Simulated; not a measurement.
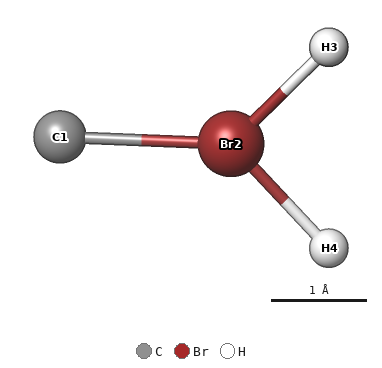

Fig. 1: The structure as given in the input (ball-and-stick view, seen at a tilt; atoms are numbered from 1 in the order of the input).

**Single-point calculation, with input and output: CH$_{2}$Br (charge +1)**

System: CH$_{2}$Br, charge +1.
Method: RKS PBE-D4/def2-TZVPP.

The geometry comes from this level: PBE0-D4/def2-TZVP.

### Input
```yaml
crystal:
  periodic: [false, false, false]
  atoms:
    - {symbol: C, position_ang: [1.536513, 0.411187, 0.799022]}
    - {symbol: Br, position_ang: [-0.032661, -0.008741, -0.016987]}
    - {symbol: H, position_ang: [-0.821267, -1.296870, -0.153167]}
    - {symbol: H, position_ang: [-1.038546, 0.799162, -0.813988]}
basis:
  gaussian: {orbitals: def2-TZVPP}
total_charge: 1
hamiltonian: {xc: pbe, dispersion: d4}
```

Run on 2 threads of Arm Neoverse V2, 23 GiB of memory available, shared host.

Launched with:
```bash
dft run in.yaml --threads 2 --pin off --events-out ev --progress --plain --max-ram 4352MiB
```

### Output
```
Functional definition: PBE
  name "PBE"
  cite "Perdew, Burke & Ernzerhof, Phys. Rev. Lett. 77, 3865 (1996) doi:10.1103/PhysRevLett.77.3865"
  parent pbe
  parameter kappa = 0.804
  parameter beta = 0.06672455060314922
  exchange = pbe_x(kappa = kappa, mu = beta*pi^2/3)
  correlation = pbe_c(beta = beta)
674 factors; their error is unknown
mean field evaluation 1: about -71078.1477 eV, gradient 5.4e1 eV
mean field evaluation 2: about -70991.6302 eV, gradient 1.3e2 eV
mean field evaluation 4: about -71086.3870 eV, gradient 7.1e0 eV
mean field evaluation 8: about -71086.4804 eV, gradient 1.6e-1 eV
mean field evaluation 16: about -71086.4540 eV, gradient 9.7e-5 eV
mean field evaluation 32: about -71082.9475 eV, gradient 7.0e-1 eV
mean field -71086.45399442 eV, -2612.3790001660 hartree, gradient 1.3e-5 eV, S^2 0.000000; 3 other end points of the search recorded, 0 dependent functions left out
reference -71086.45402516 eV, -2612.3790012953 hartree; 21, 21 occupied and 86, 86 virtual orbitals, 674 factors
Total energy: -71086.49451021 eV, -2612.3804890935 hartree
```

### Results in brief

```tsv
quantity	value
outcome	converged
total energy	−71086.4945 eV
mean-field energy	−71086.4540 eV
dispersion energy	−0.0405 eV
SCF solution under orbital rotations	stable
wall time	1.6 s (CPU time 2.9 s)
peak memory	0.26 GiB
```
